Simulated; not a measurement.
**Geometry relaxation, with input and output: Sr3Ti3HO7 (part 1 of 5)**

The run: geometry relaxation of Sr3Ti3HO7 (slab, 14 atoms in the cell). Method and program: DFT PBEsol, scalar-relativistic, plane waves, PAW, spin-polarised.

The structure derives from an entry of the Crystallography Open Database. The input holds or restrains some coordinates. Forces given for the steps count only the free coordinates. It belongs to a series of runs on one base structure; here: H put at a hollow Sr-Ti site.

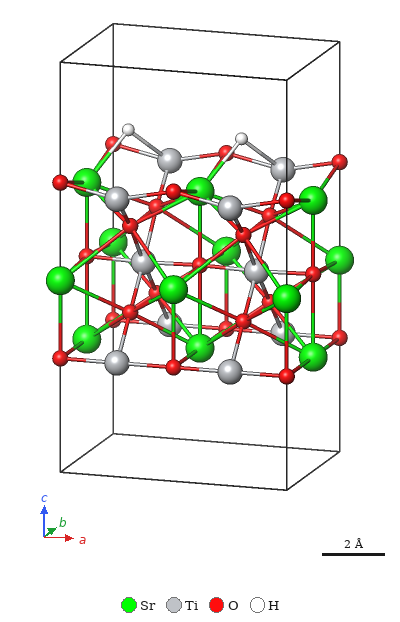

*The structure as given in the input (ball-and-stick view of the 2 × 1 repeat of the cell, with the vacuum cut short, seen slightly off an axis). An atom can appear more than once, as a periodic image.*

Summary:

| quantity | value |
| --- | --- |
| outcome | converged under the restraints of the input |
| electrons treated | 109 |
| free energy | −21857.8219 eV |
| work function, top face | 2.98 eV |
| work function, bottom face | 3.29 eV |
| Fermi energy | 2.126 eV |
| gap on the k-point mesh | none (metallic) |
| net moment of the cell | 1.85 μB |
| integrated absolute moment | 2.03 μB |
| final volume | 524.66 Å³ |
| work function (upper face) | 2.98 eV |
| largest force (length of the vector) at the end, held atoms and coordinates included | 1.714 eV/Å |
| hardware | 2 threads of Intel Xeon (Sapphire Rapids), 32 GiB of memory available, shared host |
| wall time | 14 min (CPU time 29 min) |
| peak memory | 2.7 GiB |

Notes:

The electronic state found may not be the lowest one.

Input file:
```yaml
crystal:
  lattice:
    - [3.8911201339, 0.0, 0.0]
    - [0.0, 5.5028748662, 0.0]
    - [0.0, 0.0, 24.5028748662]
  atoms:
    - { symbol: Sr, position: [0.0, 0.5, 0.34689807] }
    - { symbol: Ti, position: [0.5, 0.0, 0.34689807] }
    - { symbol: O, position: [0.0, 0.0, 0.34689807] }
    - { symbol: O, position: [0.5, 0.75, 0.4030432662] }
    - { symbol: O, position: [0.5, 0.25, 0.4030432662] }
    - { symbol: Sr, position: [0.0, 0.0, 0.4536041199] }
    - { symbol: Ti, position: [0.5, 0.5, 0.4588647795] }
    - { symbol: O, position: [0.0, 0.5, 0.4607608848] }
    - { symbol: O, position: [0.5, 0.250255328, 0.5216676083] }
    - { symbol: O, position: [0.5, 0.749744672, 0.5216676083] }
    - { symbol: Sr, position: [0.0, 0.5, 0.5619735966] }
    - { symbol: Ti, position: [0.5, 0.0, 0.571598324] }
    - { symbol: O, position: [0.0, 0.0, 0.588127938] }
    - { symbol: H, position: [0.25, 0.75, 0.6240420912], spin: 1.0 }
basis:
  ecutwfc: 420
kpoints:
  mp_grid: { grid: [7, 5, 1] }
hamiltonian:
  xc: pbesol
scf:
  occupations: { method: gaussian, width: 0.05 }
output:
  forces: true
  eigenvalues: true
  populations: true
magnetization:
  spin_polarized: true
relax:
  adjacent_minimum: "off"
  f_tol: 0.03
  max_steps: 70
  constraints: [{ sites: [0, 1, 2, 3, 4] }]
efield:
  axis: 3
  dipole_correction: true
  ramp_width: 0.04
```

Launch command:
```bash
dft run input.yaml --threads 2 --pin off --max-ram 5120MiB --backend cpu --events-out ev --progress --plain --runs-dir out
```

What the program printed:
```
Engine: dft, x86_64-unknown-linux-gnu
Pseudopotentials: kind: paw
Pseudopotential: Sr, paw, valence charge 10, recommended cutoff 420 eV (normal), Sr.paw
Pseudopotential: Ti, paw, valence charge 12, recommended cutoff 420 eV (normal), Ti.paw
Pseudopotential: O, paw, valence charge 6, recommended cutoff 420 eV (normal), O.paw
Pseudopotential: H, paw, valence charge 1, recommended cutoff 420 eV (normal), H.paw
Functional definition: PBEsol
  exchange = pbesol_x
  correlation = pbesol_c
Crystal: 14 atoms, lattice volume = 524.664 Å³
Basis set: ecut = 420 eV, 10299 PW (Γ), exchange–correlation on 54×80×360 points (8 copies of the dense FFT grid, shifted against one another)
Bands: 69, of which v1, the nominal top of the filled ones, is band 55 counted from 1 (54 counted from 0)
Symmetry: 1 space group operations
k-points: 18 of 35 (time reversal used)
Non-local potential: Sr, projectors of the file, l = 0: 3, l = 1: 2, l = 2: 2
Non-local potential: Ti, projectors of the file, l = 0: 3, l = 1: 2, l = 2: 3, l = 3: 1
Non-local potential: O, projectors of the file, l = 0: 2, l = 1: 2, l = 2: 1
Non-local potential: H, projectors of the file, l = 0: 2, l = 1: 1
PAW form: soft (Blöchl's): semilocal exchange-correlation on the pseudo side does not see the compensation charge
PAW frozen core: Sr, regenerated for the run's functional, and the local potential with it (the file was generated under x = pbe(κ = 0.804, μ = 0.2195149727645171), c = pbe(β = 0.06672455060314922))
PAW frozen core: Ti, regenerated for the run's functional, and the local potential with it (the file was generated under x = pbe(κ = 0.804, μ = 0.2195149727645171), c = pbe(β = 0.06672455060314922))
PAW frozen core: O, regenerated for the run's functional, and the local potential with it (the file was generated under x = pbe(κ = 0.804, μ = 0.2195149727645171), c = pbe(β = 0.06672455060314922))
PAW one-centre angular grid: Sr, 110 points (default); XC on 64 Gauss nodes
PAW one-centre angular grid: Ti, 590 points (default); XC on 64 Gauss nodes
PAW one-centre angular grid: O, 110 points (default); XC on 64 Gauss nodes
PAW one-centre angular grid: H, 110 points (default); XC on 64 Gauss nodes
Initial density: superposition of atomic densities (neutral atoms: chi_scale 0, normalization atom)
Starting moments: Σ|m| = 1 μB on 1 of 14 sites
Initial wavefunctions: pseudopotential atomic-orbital guess
Functional: x = pbesol(κ = 0.804, μ = 0.12345679012345678), c = pbesol(β = 0.046)
```
